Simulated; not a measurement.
# GaPHO (quartet): relaxing a cheap start

Aim: relax a generated start of GaPHO (quartet) and see which bonds hold.

Program: an electronic-structure code, Gaussian basis. Level of theory: UKS PBE0/def2-TZVP. These are calculated values, not measurements.

## Step 1: The starting structure

4 atoms, charge 0, spin multiplicity 4.

Atoms are counted from 1 here; the program's logs count them from 0.

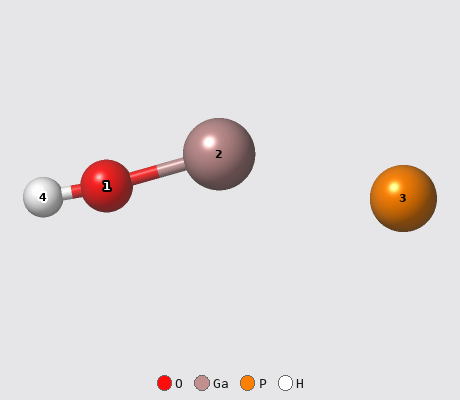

Start geometry, drawn with oxygen red, gallium pink, phosphorus orange, hydrogen white; atoms are numbered from 1 in the order of the file.

As a file:

```
O    -2.1517    0.0048   -0.0001
Ga   -0.4400    0.2933    0.0021
P     2.2029   -0.6609   -0.0047
H    -3.1027   -0.0574   -0.0006
```

The start was built by rule and, where that kept it together, relaxed with GFN2-xTB. Sticks and bond lists go by distance. No spin-orbit coupling is included. 

## Step 2: The run

Contents of in.yaml:

```yaml
crystal:
  periodic: [false, false, false]
  atoms:
    - {symbol: O, position_ang: [-2.151661, 0.004792, -0.000106]}
    - {symbol: Ga, position_ang: [-0.440031, 0.293347, 0.002126]}
    - {symbol: P, position_ang: [2.202925, -0.660941, -0.004710]}
    - {symbol: H, position_ang: [-3.102688, -0.057400, -0.000626]}
basis:
  gaussian: {orbitals: def2-TZVP}
magnetization: {spin_polarized: true, initial_magnetization: 3}
hamiltonian: {xc: pbe0}
relax: {f_tol: 0.004, max_steps: 80}
```

The run is started by

```
$ dft run in.yaml --threads 1 --pin off --events-out ev --progress --plain --max-ram 2176MiB
```

The log of the run, cut to the lines that bear on the results:

```text
Functional definition: PBE0
  name "PBE0"
  cite "Adamo & Barone, J. Chem. Phys. 110, 6158 (1999) doi:10.1063/1.478522"
  cite "Perdew, Burke & Ernzerhof, Phys. Rev. Lett. 77, 3865 (1996) doi:10.1103/PhysRevLett.77.3865"
  parent pbe
[...]
890 factors; their error is unknown
[...]
mean field -63716.68482696 eV, -2341.5449786706 hartree, gradient 2.7e-5 eV, S^2 3.762665; 0 other end points of the search recorded, 0 dependent functions left out
[...]
reference -63716.68485421 eV, -2341.5449796722 hartree; 29, 26 occupied and 93, 96 virtual orbitals, 890 factors
relax step   1: F+E_penalty+E_count = -63716.68482696 eV  Δ(F+E_penalty+E_count) = +0.000e0 eV  max|allowed force component| = 9.555e-1 eV/Å  Δτ_max = 0.0000 Å  (36 SCF iters, accepted)
[...]
relax step   4: F+E_penalty+E_count = -63716.89951537 eV  Δ(F+E_penalty+E_count) = -4.653e-2 eV  max|allowed force component| = 3.895e-1 eV/Å  Δτ_max = 0.1912 Å  (36 SCF iters, accepted)
[...]
relax step   7: F+E_penalty+E_count = -63717.19344730 eV  Δ(F+E_penalty+E_count) = -1.055e-1 eV  max|allowed force component| = 5.198e-1 eV/Å  Δτ_max = 0.1134 Å  (42 SCF iters, accepted)
[...]
relax step  10: F+E_penalty+E_count = -63717.26375421 eV  Δ(F+E_penalty+E_count) = -4.056e-3 eV  max|allowed force component| = 3.566e-1 eV/Å  Δτ_max = 0.0507 Å  (37 SCF iters, accepted)
[...]
relax step  11: F+E_penalty+E_count = -63717.26547845 eV  Δ(F+E_penalty+E_count) = -1.724e-3 eV  max|allowed force component| = 2.538e-2 eV/Å  Δτ_max = 0.0154 Å  (37 SCF iters, accepted)
[...]
relax step  12: F+E_penalty+E_count = -63717.26549727 eV  Δ(F+E_penalty+E_count) = -1.882e-5 eV  max|allowed force component| = 2.150e-3 eV/Å  Δτ_max = 0.0021 Å  (29 SCF iters, accepted)
890 factors; their error is unknown
[...]
mean field -63717.26549727 eV, -2341.5663179109 hartree, gradient 2.2e-5 eV, S^2 3.760647; 1 other end points of the search recorded, 0 dependent functions left out
[...]
reference -63717.26552291 eV, -2341.5663188532 hartree; 29, 26 occupied and 93, 96 virtual orbitals, 890 factors
Total energy: -63717.26552291 eV, -2341.5663188532 hartree
Atom 0 at    -1.880661    -0.422035    -0.003176 Å, force    -0.002150     0.000853    -0.000030 eV/Å
Atom 1 at    -0.447576     0.678622     0.004969 Å, force     0.000557    -0.000198    -0.000011 eV/Å
Atom 2 at     1.582710    -0.670677    -0.004839 Å, force     0.000197     0.000199     0.000014 eV/Å
Atom 3 at    -2.745928    -0.006112    -0.000270 Å, force     0.001396    -0.000854     0.000028 eV/Å
Dipole moment:    -0.106270     0.354740     0.002566 e Å
```

It took 99 s on 1 thread of Arm Neoverse V1, shared host; peak memory 0.3 GiB.

Step by step:

| step | energy from step 1 (eV) | largest force component (eV/Å) |
| --- | --- | --- |
| 1 | 0.0000 | 0.9555 |
| 2 | -0.0989 | 0.3868 |
| 3 | -0.1682 | 0.3591 |
| 4 | -0.2147 | 0.3895 |
| 5 | -0.2301 | 0.3778 |
| 6 | -0.4032 | 0.8668 |
| 7 | -0.5086 | 0.5198 |
| 8 | -0.5623 | 0.3694 |
| 9 | -0.5749 | 0.2498 |
| 10 | -0.5789 | 0.3566 |
| 11 | -0.5807 | 0.0254 |
| 12 | -0.5807 | 0.0022 |

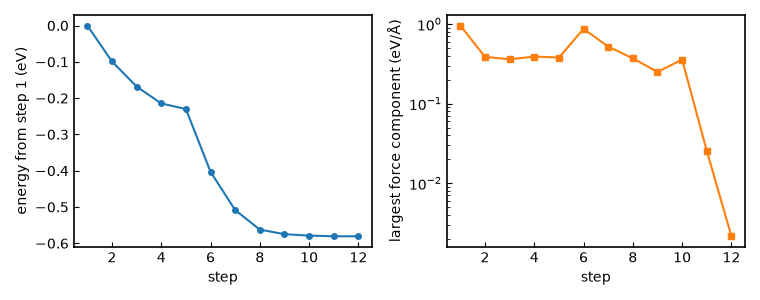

Energy and force, step by step.

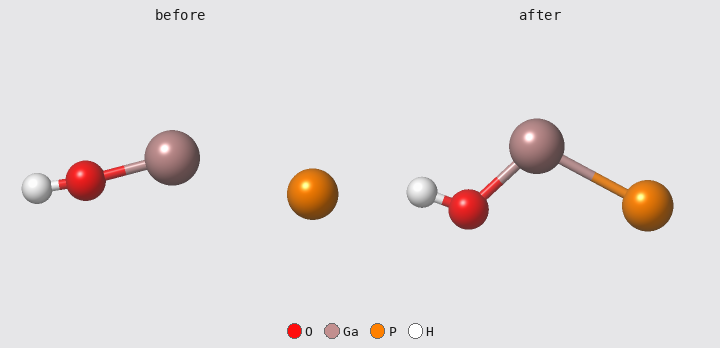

The geometry before (left) and after (right).

Bond lengths before and after, largest changes first:

| bond | before (Å) | after (Å) | change (Å) |
| --- | --- | --- | --- |
| Ga2–P3 | 2.810 | 2.438 | -0.372 |
| O1–Ga2 | 1.736 | 1.807 | +0.071 |
| O1–H4 | 0.953 | 0.960 | +0.007 |

Mulliken charges at the end point, from the report:

| atom | value (e) |
| --- | --- |
| O1 | -0.55 |
| Ga2 | 0.37 |
| P3 | -0.13 |
| H4 | 0.31 |

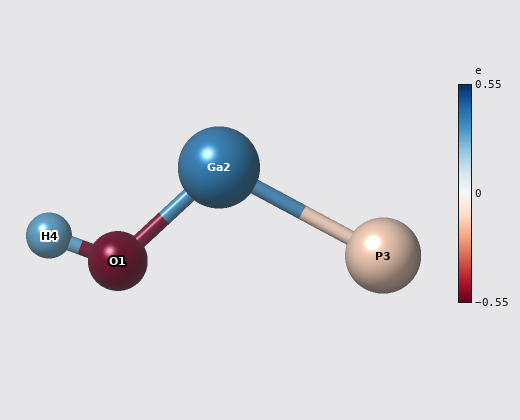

Mulliken charges at the end point, from the report, as colours on the atoms.

At the end: Bond lengths: O1–Ga2 1.807 Å, O1–H4 0.960 Å, Ga2–P3 2.438 Å. Angles: Ga2–O1–H4 116.8°, O1–Ga2–P3 108.9°.

## Step 3: Outcome

| quantity | value |
| --- | --- |
| steps | 12 |
| energy gained | 0.581 eV |
| shift from the start (rms) | 0.479 Å |
| total energy | -63717.2655 eV |
| dipole moment | 1.78 D |
| ⟨S²⟩ | 3.761 |

In words: By distance, Ga2–P3 formed. Ga2–P3 went from 2.810 to 2.438 Å. No vibrations were run, so this is a stationary point, not a proven minimum, and this spin need not be the ground state's.
